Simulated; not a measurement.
# Molecular dynamics, with input and output: NaGdO2 (part 1 of 6)

NaGdO2 (disordered cell, 16 atoms in the cell), computed with DFT PBEsol, scalar-relativistic, plane waves, PAW, spin-polarised.

The structure derives from an entry of the Crystallography Open Database. It belongs to a series of runs on one base structure; here: melt, thermostat set to 3794 K. Figures and captions count atoms from 1; the log counts them from 0 in places.

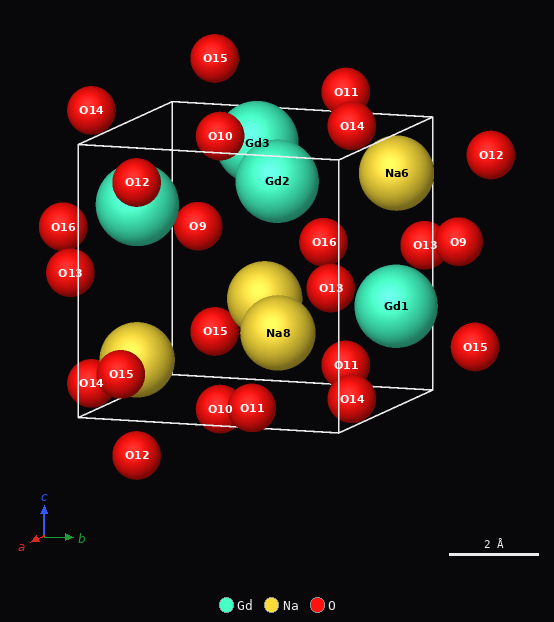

The structure as given in the input (spheres-only view of the cell of the calculation, seen slightly off an axis; bonded neighbours outside the cell are drawn too; atoms are numbered from 1 in the order of the input). An atom can appear more than once, as a periodic image.

Key numbers:

```csv
quantity,value
outcome,finished
mean temperature over the second half,3663 K
trajectory,"240 steps, 480 fs"
ensemble,nvt_langevin
temperature in the input,3794 K
time step,2.0 fs
electrons treated,156
potential energy (free energy of the electrons) (last step),−47312.8518 eV
Fermi energy (last step),9.396 eV
gap on the k-point mesh (last step),1.11 eV
net moment of the cell (last step),28.00 μB
integrated absolute moment (last step),28.07 μB
pressure (without the kinetic term) (last step),7.00 GPa
largest force (length of the vector) (last step),5.540 eV/Å
hardware,"8 threads of Arm Neoverse V1, 24 GiB of memory available, shared host"
wall time,5 min (CPU time 33 min)
peak memory,0.6 GiB
```

Remarks:

The k-point mesh is coarse (a preliminary or cheap run), so energies and forces are approximate. The electronic state found may not be the lowest one. Warnings of the run: the SCF threshold is loose for the printed forces; the SCF threshold is looser than advised for the printed stress. So coarse a mesh can miss the band edges, so the true gap of this method can be much smaller, or zero. Semilocal DFT without U tends to delocalise the f electrons of such compounds and to underestimate the gap. So short a trajectory is not equilibrated. The logged temperature at the start can lie below the typed one, since it is counted over all degrees of freedom.

Input:
```yaml
crystal:
  lattice:
    - [6.2280525141, 0.0, 0.0]
    - [0.0, 6.2280525141, 0.0]
    - [0.0, 0.0, 6.2280525141]
  atoms:
    - { symbol: Gd, position: [0.2472345884, 0.94880173, 0.3429515077], spin: 7.47 }
    - { symbol: Gd, position: [0.7197450551, 0.6623850699, 0.8587666831], spin: 7.47 }
    - { symbol: Gd, position: [0.2239712971, 0.4057639197, 0.9080181946], spin: 7.47 }
    - { symbol: Gd, position: [0.6629504152, 0.1048041902, 0.7332425328], spin: 7.47 }
    - { symbol: Na, position: [0.8164333856, 0.1594206211, 0.1916074081] }
    - { symbol: Na, position: [0.1942274888, 0.9311488602, 0.8214678647] }
    - { symbol: Na, position: [0.3706539074, 0.4885223741, 0.3634861772] }
    - { symbol: Na, position: [0.7995879914, 0.6939548101, 0.3176500191] }
    - { symbol: O, position: [0.3694156391, 0.2329805339, 0.6148185153] }
    - { symbol: O, position: [0.5810924028, 0.3930507963, 0.987311842] }
    - { symbol: O, position: [0.0894505945, 0.6984778934, 0.0888823591] }
    - { symbol: O, position: [0.9581332184, 0.2083795853, 0.8662019127] }
    - { symbol: O, position: [0.9281297784, 0.9431465112, 0.516078179] }
    - { symbol: O, position: [0.5846729763, 0.9002342205, 0.0539810798] }
    - { symbol: O, position: [0.2040456462, 0.2362300248, 0.2034644051] }
    - { symbol: O, position: [0.4882767114, 0.7567371966, 0.6046495259] }
basis:
  ecutwfc: 420
kpoints:
  mp_grid: { grid: [1, 1, 1] }
hamiltonian:
  xc: pbesol
scf:
  occupations: { method: gaussian, width: 0.1 }
  lower_state_search: "off"
  convergence: { dr2_threshold: 1.0e-06 }
output:
  forces: true
  stress: true
  eigenvalues: true
  populations: true
magnetization:
  spin_polarized: true
md:
  timestep: 2.0
  n_steps: 240
  ensemble: nvt_langevin
  friction: 0.04
  temperature: 3794
  initial_velocities: maxwell_boltzmann
  seed: 295866
```

Launched with:
```bash
dft run input.yaml --threads 8 --pin off --max-ram 14336MiB --backend cpu --events-out ev --progress --plain --runs-dir out
```

Output:
```
Warning: md: disabling space-group detection — thermal motion breaks the input geometry's symmetry, so no spatial operation reduces the k-mesh or symmetrises the density; time reversal is kept, so that k and −k are solved as one point where they differ and the mesh holds both, and exact exchange and, on two spinor components, a DFT+U term hold to it where the run has them: on two components no moment then forms, and a state that bears one, which a typed moment (crystal.atoms[].spin; refused beside efield: under a hybrid functional) reaches, can lie lower, under hf by electronvolts; crystal.symmetry.detect: false (a key that needs symmetry detection or time reversal refuses this as the deck is read) with time_reversal: false beside it drops time reversal too
Warning: scf.convergence.dr2_threshold = 1e-6 eV is looser than this run's default, which is 1e-7 eV or tighter. The error in the forces grows as the threshold's square root, so leave the key out unless less accurate forces are enough
Warning: output.stress: scf.convergence.dr2_threshold = 1e-6 eV is looser than the 1.6e-9 eV advised for a printed stress (1e-10 eV for each atom of the cell: 16). What an SCF threshold leaves in a stress goes as its square root, and in the free energy as the threshold itself, and one threshold admits the most on a small cell: of the crystals measured, under no hybrid functional and no lock of the moments, on runs that ended without the residual-converged pass, on stresses that held no estimate of that error, the worst erred by over 100 MPa in a component at 1e-7 eV an atom and by under 5 at 1e-10. Set scf.convergence.dr2_threshold to 1.6e-9 eV or tighter. The threshold is an SCF's pass mark: one that does not reach it within its budget of iterations ends unconverged, or closes short of it on a stop that the run arms, and scf.convergence.dr2_threshold's page says what that costs each kind of run
Gd: projections on atomic orbitals take those of the free atom [Kr 4d10] 4f7 5s2 5p6 5d1 6s2, of charge +0.00 (hamiltonian.pseudopotentials.projection_atoms); the dataset's partial waves leave at most 2.5e-4 of an orbital's norm unspanned inside its sphere
Engine: dft, aarch64-unknown-linux-gnu
Pseudopotentials: kind: paw
Pseudopotential: Gd, paw, valence charge 18, recommended cutoff 420 eV (normal), Gd.paw
Pseudopotential: Na, paw, valence charge 9, recommended cutoff 420 eV (normal), Na.paw
Pseudopotential: O, paw, valence charge 6, recommended cutoff 420 eV (normal), O.paw
Functional definition: PBEsol
  exchange = pbesol_x
  correlation = pbesol_c
Crystal: 16 atoms, lattice volume = 241.578 Å³
Basis set: ecut = 420 eV, 4729 PW (Γ), exchange–correlation on 90×90×90 points (8 copies of the dense FFT grid, shifted against one another)
Bands: 112, of which v1, the nominal top of the filled ones, is band 78 counted from 1 (77 counted from 0)
Symmetry: 1 space group operations
k-points: 1
Non-local potential: Gd, projectors of the file, l = 0: 3, l = 1: 2, l = 2: 2, l = 3: 3
Non-local potential: Na, projectors of the file, l = 0: 3, l = 1: 2, l = 2: 1
Non-local potential: O, projectors of the file, l = 0: 2, l = 1: 2, l = 2: 1
PAW form: soft (Blöchl's): semilocal exchange-correlation on the pseudo side does not see the compensation charge
PAW frozen core: Gd, regenerated for the run's functional, and the local potential with it (the file was generated under x = pbe(κ = 0.804, μ = 0.2195149727645171), c = pbe(β = 0.06672455060314922))
PAW frozen core: Na, regenerated for the run's functional, and the local potential with it (the file was generated under x = pbe(κ = 0.804, μ = 0.2195149727645171), c = pbe(β = 0.06672455060314922))
PAW frozen core: O, regenerated for the run's functional, and the local potential with it (the file was generated under x = pbe(κ = 0.804, μ = 0.2195149727645171), c = pbe(β = 0.06672455060314922))
PAW one-centre angular grid: Gd, 590 points (default); XC on 64 Gauss nodes
PAW one-centre angular grid: Na, 110 points (default); XC on 64 Gauss nodes
PAW one-centre angular grid: O, 110 points (default); XC on 64 Gauss nodes
Initial density: superposition of atomic densities (chi_scale 0.1, normalization cell, long waves kept (reshape's long-wave potential 0.09 eV rms))
Starting moments: Σ|m| = 29.88 μB on 4 of 16 sites
Initial wavefunctions: pseudopotential atomic-orbital guess
Functional: x = pbesol(κ = 0.804, μ = 0.12345679012345678), c = pbesol(β = 0.046)
SCF iter   1: F=—  HF=-47322.037216 eV  |F-HF|=—  |Δ(HF+E_count)|=         —  Δρ=3.23e-1 (↑2.06e-1 ↓3.23e-1)  dr2=6.72e2  dr2_m=4.46e1  M=17.432 μB ∫|m|=18.030 μB  β_m=0.03  ethr=3.10e-3  ⟨swp⟩=6.0  Hψ=887  notcnv=0  defer=1
Mixer restart at iter 1: flushing history
preconditioner: auto → Kerker (q_TF=auto, 2.537 Å⁻¹)  [metal: Δε(μ)=0.051 eV  Ē_g=14.190 eV  σ=0.100 eV  W_gap=0.28  n_scr=80 (ndim 8)  ℏωp=28.3 eV  f_vac=0.011  D(μ)=24.53/eV (n_scr^D=340)]
spin=Collinear: Kerker preconditioning applied to the charge; magnetization (m = ρ↑ − ρ↓) channel mixes plain (no charge-response kernel on spin).
SCF iter   2: F=—  HF=-47312.207841 eV  |F-HF|=—  |Δ(HF+E_count)|=    9.83e0  Δρ=1.80e-1 (↑1.80e-1 ↓1.34e-1)  dr2=6.46e1  dr2_m=4.38e1  M=26.648 μB ∫|m|=26.686 μB  β_m=0.48  ethr=3.10e-3  ⟨swp⟩=3.0  Hψ=333  notcnv=0  defer=35
Mixer restart at iter 2: flushing history
preconditioner: auto → Resta (q_TF=auto, 2.537 Å⁻¹)  ε∞=5.0  [insulator: Δε(μ)=0.209 eV  Ē_g=14.210 eV  σ=0.100 eV  W_gap=0.66  n_scr=80 (ndim 8)  ℏωp=28.3 eV  f_vac=0.011  D(μ)=21.06/eV (n_scr^D=250)  ε∞_Penn≈5.0]
spin=Collinear: Resta preconditioning applied to the charge; magnetization (m = ρ↑ − ρ↓) channel mixes plain (no charge-response kernel on spin).
SCF iter   3: F=—  HF=-47310.592785 eV  |F-HF|=—  |Δ(HF+E_count)|=    1.62e0  Δρ=1.35e-1 (↑1.12e-1 ↓1.35e-1)  dr2=7.01e0  dr2_m=3.23e1  M=28.000 μB ∫|m|=28.236 μB  β_m=0.32  ethr=3.10e-3  ⟨swp⟩=3.5  Hψ=474  notcnv=0  defer=35
Mixer restart at iter 3: flushing history
SCF iter   4: F=—  HF=-47308.620840 eV  |F-HF|=—  |Δ(HF+E_count)|=    1.97e0  Δρ=9.79e-2 (↑7.92e-2 ↓9.79e-2)  dr2=5.57e0  dr2_m=1.62e1  M=28.000 μB ∫|m|=28.162 μB  β_m=0.46  ethr=3.10e-3  ⟨swp⟩=2.0  Hψ=314  notcnv=0  defer=35
Mixer restart at iter 4: flushing history
SCF iter   5: F=—  HF=-47307.141946 eV  |F-HF|=—  |Δ(HF+E_count)|=    1.48e0  Δρ=5.96e-2 (↑4.61e-2 ↓5.96e-2)  dr2=4.13e0  dr2_m=5.37e0  M=28.000 μB ∫|m|=28.094 μB  β_m=0.69  ethr=3.10e-3  ⟨swp⟩=2.5  Hψ=368  notcnv=0  defer=35
Mixer restart at iter 5: flushing history
SCF iter   6: F=—  HF=-47308.001270 eV  |F-HF|=—  |Δ(HF+E_count)|=   8.59e-1  Δρ=2.72e-2 (↑2.04e-2 ↓2.72e-2)  dr2=2.81e0  dr2_m=7.20e-1  M=28.000 μB ∫|m|=28.057 μB  β_m=0.30  ethr=2.65e-3  ⟨swp⟩=2.0  Hψ=255  notcnv=0  defer=35
Mixer restart at iter 6: flushing history
spin-set hold released at iteration 6 (site moments contracting): the magnetisation degrees of freedom join the quasi-Newton model from the next iteration; the mixer history was flushed
SCF iter   7: F=—  HF=-47313.528426 eV  |F-HF|=—  |Δ(HF+E_count)|=    5.53e0  Δρ=2.00e-2 (↑1.51e-2 ↓2.00e-2)  dr2=1.69e0  dr2_m=3.95e-1  M=28.000 μB ∫|m|=28.066 μB  β_m=0.65  ethr=1.80e-3  ⟨swp⟩=2.5  Hψ=404  notcnv=0  defer=35
SCF iter   8: F=—  HF=-47318.868315 eV  |F-HF|=—  |Δ(HF+E_count)|=    5.34e0  Δρ=7.02e-3 (↑7.02e-3 ↓5.13e-3)  dr2=2.63e-1  dr2_m=5.23e-3  M=28.000 μB ∫|m|=28.135 μB  β_m=0.63  ethr=1.08e-3  ⟨swp⟩=4.0  Hψ=411  notcnv=0  defer=35
SCF iter   9: F=—  HF=-47318.832226 eV  |F-HF|=—  |Δ(HF+E_count)|=   3.61e-2  Δρ=2.08e-3 (↑2.05e-3 ↓2.08e-3)  dr2=7.31e-2  dr2_m=3.03e-4  M=28.000 μB ∫|m|=28.120 μB  β_m=0.71  ethr=1.68e-4  ⟨swp⟩=2.5  Hψ=460  notcnv=0  defer=34
SCF iter  10: F=—  HF=-47318.832915 eV  |F-HF|=—  |Δ(HF+E_count)|=   6.90e-4  Δρ=1.52e-3 (↑1.29e-3 ↓1.52e-3)  dr2=3.34e-2  dr2_m=1.63e-4  M=28.000 μB ∫|m|=28.129 μB  β_m=0.70  ethr=4.68e-5  ⟨swp⟩=2.0  Hψ=300  notcnv=0  defer=34
SCF iter  11: F=—  HF=-47318.832910 eV  |F-HF|=—  |Δ(HF+E_count)|=   5.71e-6  Δρ=7.22e-4 (↑7.22e-4 ↓6.78e-4)  dr2=7.41e-3  dr2_m=2.71e-5  M=28.000 μB ∫|m|=28.135 μB  β_m=0.72  ethr=2.14e-5  ⟨swp⟩=2.0  Hψ=300  notcnv=0  defer=34
SCF iter  12: F=—  HF=-47318.834577 eV  |F-HF|=—  |Δ(HF+E_count)|=   1.67e-3  Δρ=2.63e-4 (↑2.63e-4 ↓2.62e-4)  dr2=1.85e-3  dr2_m=2.61e-6  M=28.000 μB ∫|m|=28.137 μB  β_m=0.86  ethr=4.75e-6  ⟨swp⟩=2.0  Hψ=307  notcnv=0  defer=34
SCF iter  13: F=—  HF=-47318.835919 eV  |F-HF|=—  |Δ(HF+E_count)|=   1.34e-3  Δρ=3.22e-4 (↑3.22e-4 ↓3.21e-4)  dr2=1.08e-3  dr2_m=3.42e-6  M=28.000 μB ∫|m|=28.140 μB  β_m=0.66  ethr=1.19e-6  ⟨swp⟩=2.0  Hψ=346  notcnv=0  defer=34
SCF iter  14: F=—  HF=-47318.835811 eV  |F-HF|=—  |Δ(HF+E_count)|=   1.08e-4  Δρ=4.97e-5 (↑4.93e-5 ↓4.97e-5)  dr2=4.67e-5  dr2_m=2.97e-7  M=28.000 μB ∫|m|=28.140 μB  β_m=0.74  ethr=6.90e-7  ⟨swp⟩=2.0  Hψ=346  notcnv=0  defer=34
SCF iter  15: F=—  HF=-47318.835837 eV  |F-HF|=—  |Δ(HF+E_count)|=   2.55e-5  Δρ=4.49e-5 (↑4.19e-5 ↓4.49e-5)  dr2=2.22e-5  dr2_m=5.31e-8  M=28.000 μB ∫|m|=28.140 μB  β_m=0.83  ethr=2.99e-8  ⟨swp⟩=2.0  Hψ=356  notcnv=0  defer=34
SCF iter  16: F=—  HF=-47318.835855 eV  |F-HF|=—  |Δ(HF+E_count)|=   1.81e-5  Δρ=3.67e-5 (↑3.67e-5 ↓3.43e-5)  dr2=1.23e-5  dr2_m=7.04e-8  M=28.000 μB ∫|m|=28.140 μB  β_m=0.70  ethr=1.42e-8  ⟨swp⟩=2.0  Hψ=302  notcnv=0  defer=34
SCF iter  17: F=-47318.835855 eV  HF=-47318.835855 eV  |F-HF|=2.65e-7  |Δ(HF+E_count)|=   1.69e-7  Δρ=6.51e-6 (↑6.12e-6 ↓6.51e-6)  dr2=5.20e-7  dr2_m=3.65e-9  M=28.000 μB ∫|m|=28.140 μB  ethr=6.41e-10  ⟨swp⟩=12.0  Hψ=1202  notcnv=0
SCF 1 converged in 17 iterations: F = -47318.835855 eV  dr2 = 5.20e-7
  greatest PAW one-centre occupation: 0.999 electrons in one spin orbital (limit 2), on the Na atom at site 7 (counted from 0), in its partial waves of l = 0
md step     0: t =     0.00 fs  T =  3556.9 K  F+E_penalty+E_count = -47318.83585508 eV  E_kin = 7.356187 eV  P_inst = 5.7015 GPa  (17 SCF iters)
Initial density: handed on by an earlier stage of this run
Starting moments: Σ|m| = 29.88 μB on 4 of 16 sites; this step starts from the density that it was given
Initial wavefunctions: those handed on with the density
iter 1 solved again at ethr=3.63e-5 eV; its pass at ethr=3.10e-3 eV (dr2=5.66e-2 eV) is discarded
SCF iter   1: F=—  HF=-47318.678217 eV  |F-HF|=—  |Δ(HF+E_count)|=         —  Δρ=9.06e-3 (↑8.05e-3 ↓9.06e-3)  dr2=5.94e-2  dr2_m=1.43e-1  M=28.000 μB ∫|m|=28.133 μB  β_m=0.30  ethr=3.63e-5  ⟨swp⟩=2.0  Hψ=985  notcnv=0
preconditioner: auto → Resta (q_TF=auto, 2.537 Å⁻¹)  ε∞=4.6  [insulator: Δε(μ)=1.594 eV  Ē_g=14.807 eV  σ=0.100 eV  W_gap=1.00  n_scr=80 (ndim 8)  ℏωp=28.3 eV  f_vac=0.115  D(μ)=0.00/eV (n_scr^D=0)  ε∞_Penn≈4.6]
spin=Collinear: Resta preconditioning applied to the charge; magnetization (m = ρ↑ − ρ↓) channel mixes plain (no charge-response kernel on spin).
SCF iter   2: F=—  HF=-47318.691856 eV  |F-HF|=—  |Δ(HF+E_count)|=   1.36e-2  Δρ=6.47e-3 (↑5.75e-3 ↓6.47e-3)  dr2=2.40e-2  dr2_m=7.43e-2  M=28.000 μB ∫|m|=28.133 μB  β_m=0.64  ethr=3.63e-5  ⟨swp⟩=2.0  Hψ=396  notcnv=0
SCF iter   3: F=—  HF=-47318.713628 eV  |F-HF|=—  |Δ(HF+E_count)|=   2.18e-2  Δρ=1.34e-3 (↑1.34e-3 ↓1.30e-3)  dr2=1.25e-2  dr2_m=8.22e-4  M=28.000 μB ∫|m|=28.133 μB  β_m=0.54  ethr=1.54e-5  ⟨swp⟩=2.0  Hψ=402  notcnv=0
SCF iter   4: F=—  HF=-47318.711077 eV  |F-HF|=—  |Δ(HF+E_count)|=   2.55e-3  Δρ=1.83e-4 (↑1.82e-4 ↓1.83e-4)  dr2=3.53e-4  dr2_m=1.19e-5  M=28.000 μB ∫|m|=28.132 μB  β_m=0.76  ethr=8.02e-6  ⟨swp⟩=2.0  Hψ=335  notcnv=0
SCF iter   5: F=—  HF=-47318.711068 eV  |F-HF|=—  |Δ(HF+E_count)|=   8.50e-6  Δρ=1.21e-4 (↑1.21e-4 ↓1.17e-4)  dr2=1.36e-4  dr2_m=9.44e-7  M=28.000 μB ∫|m|=28.133 μB  β_m=0.65  ethr=2.26e-7  ⟨swp⟩=2.0  Hψ=356  notcnv=0
SCF iter   6: F=—  HF=-47318.711036 eV  |F-HF|=—  |Δ(HF+E_count)|=   3.28e-5  Δρ=4.17e-5 (↑4.08e-5 ↓4.17e-5)  dr2=2.10e-5  dr2_m=3.75e-7  M=28.000 μB ∫|m|=28.132 μB  β_m=0.70  ethr=8.70e-8  ⟨swp⟩=2.0  Hψ=370  notcnv=0
SCF iter   7: F=—  HF=-47318.711037 eV  |F-HF|=—  |Δ(HF+E_count)|=   9.82e-7  Δρ=1.88e-5 (↑1.78e-5 ↓1.88e-5)  dr2=4.66e-6  dr2_m=6.58e-8  M=28.000 μB ∫|m|=28.132 μB  β_m=0.81  ethr=1.34e-8  ⟨swp⟩=2.0  Hψ=298  notcnv=0
SCF iter   8: F=—  HF=-47318.711038 eV  |F-HF|=—  |Δ(HF+E_count)|=   1.59e-6  Δρ=1.80e-5 (↑1.75e-5 ↓1.80e-5)  dr2=2.88e-6  dr2_m=1.11e-8  M=28.000 μB ∫|m|=28.132 μB  β_m=0.68  ethr=2.99e-9  ⟨swp⟩=2.0  Hψ=316  notcnv=0
SCF iter   9: F=-47318.711038 eV  HF=-47318.711038 eV  |F-HF|=6.01e-8  |Δ(HF+E_count)|=   2.51e-7  Δρ=3.40e-6 (↑3.40e-6 ↓3.32e-6)  dr2=1.45e-7  dr2_m=1.12e-9  M=28.000 μB ∫|m|=28.132 μB  ethr=6.41e-10  ⟨swp⟩=6.0  Hψ=879  notcnv=0
SCF 2 converged in 9 iterations: F = -47318.711038 eV  dr2 = 1.45e-7
[... from here on the iterations of each SCF are left out, up to the last one ...]
md step     1: t =     2.00 fs  T =  3476.9 K  F+E_penalty+E_count = -47318.71103805 eV  E_kin = 7.190713 eV  P_inst = 6.1927 GPa  (9 SCF iters)
[... from here on the SCF iterations and repeated set-up lines of each step are left out, up to the last step ...]
SCF 3 converged in 9 iterations: F = -47318.357274 eV  dr2 = 1.40e-7
md step     2: t =     4.00 fs  T =  3062.9 K  F+E_penalty+E_count = -47318.35727378 eV  E_kin = 6.334613 eV  P_inst = 6.7517 GPa  (9 SCF iters)
SCF 4 converged in 9 iterations: F = -47317.867118 eV  dr2 = 9.97e-8
md step     3: t =     6.00 fs  T =  2576.0 K  F+E_penalty+E_count = -47317.86711830 eV  E_kin = 5.327595 eV  P_inst = 7.3519 GPa  (9 SCF iters)
SCF 5 converged in 9 iterations: F = -47317.326824 eV  dr2 = 9.06e-8
md step     4: t =     8.00 fs  T =  2993.2 K  F+E_penalty+E_count = -47317.32682361 eV  E_kin = 6.190442 eV  P_inst = 8.6913 GPa  (9 SCF iters)
SCF 6 converged in 9 iterations: F = -47316.777789 eV  dr2 = 1.32e-7
md step     5: t =    10.00 fs  T =  2191.6 K  F+E_penalty+E_count = -47316.77778882 eV  E_kin = 4.532679 eV  P_inst = 8.8600 GPa  (9 SCF iters)
SCF 7 converged in 9 iterations: F = -47316.374160 eV  dr2 = 1.51e-7
md step     6: t =    12.00 fs  T =  2342.1 K  F+E_penalty+E_count = -47316.37416012 eV  E_kin = 4.843930 eV  P_inst = 9.5918 GPa  (9 SCF iters)
SCF 8 converged in 9 iterations: F = -47316.166651 eV  dr2 = 1.27e-7
md step     7: t =    14.00 fs  T =  2178.4 K  F+E_penalty+E_count = -47316.16665095 eV  E_kin = 4.505257 eV  P_inst = 9.7386 GPa  (9 SCF iters)
SCF 9 converged in 9 iterations: F = -47316.147657 eV  dr2 = 8.53e-8
md step     8: t =    16.00 fs  T =  2476.7 K  F+E_penalty+E_count = -47316.14765696 eV  E_kin = 5.122287 eV  P_inst = 10.0881 GPa  (9 SCF iters)
SCF 10 converged in 9 iterations: F = -47316.154741 eV  dr2 = 9.04e-8
md step     9: t =    18.00 fs  T =  2976.6 K  F+E_penalty+E_count = -47316.15474133 eV  E_kin = 6.156061 eV  P_inst = 10.5101 GPa  (9 SCF iters)
SCF 11 converged in 9 iterations: F = -47315.960714 eV  dr2 = 1.50e-7
```
